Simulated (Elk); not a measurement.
System: HfMo, space group Cmmm (No. 65).

Starting cell:
```
CELL_PARAMETERS angstrom
1.67120 -2.47247 0.00000
1.67120 2.47247 0.00000
0.00000 0.00000 4.44701
ATOMIC_POSITIONS crystal
Hf 0.00000 0.00000 0.00000
Mo 0.50000 0.50000 0.50000
```

Method: all-electron LAPW DFT, no spin polarisation; energies at scaled volumes of the given cell, shape and fractions fixed, counted from the fit's minimum, third-order Birch-Murnaghan fit (Elk 11.2.3 (patched build)). Level: PBE.

k mesh 10×10×6; occupations Fermi–Dirac; smearing width 0.05 eV; potentials APW+lo converged; program settings rgkmax 10.

What does the calculation give for the energy against volume? The volume takes the values 17.27, 17.64, 18.01, 18.38, 18.74, 19.11, 19.48 Å³/atom.

A third-order Birch–Murnaghan fit gives V0 = 18.39 Å³/atom, B0 = 158 GPa and B′ = 3.8. The energy is 37.20 meV/atom at volume 17.27 Å³/atom and 28.60 meV/atom at 19.48 Å³/atom; the lowest computed point is at volume 18.38 Å³/atom (0.01 meV/atom), in a single well.

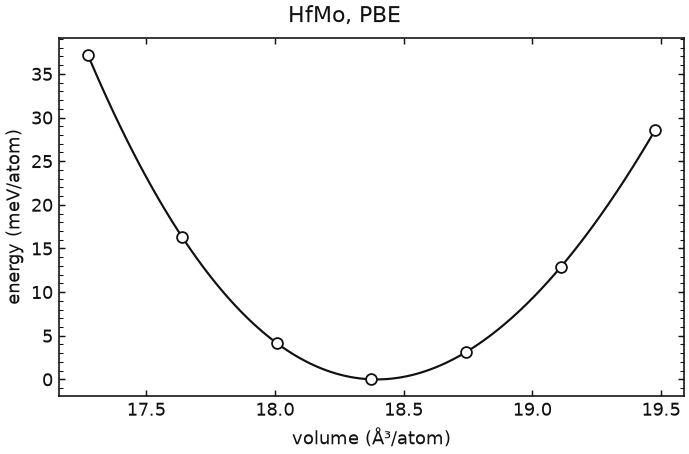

Note: shape and atomic fractions are frozen while scaling, which makes layered, chain and framework solids too stiff.

Run time: the PBE single point behind this (2 atoms in its input) needed 9.3 min on 4 threads of Arm Neoverse V2. The command was `OMP_NUM_THREADS=4 elk`. The host was shared with other jobs.
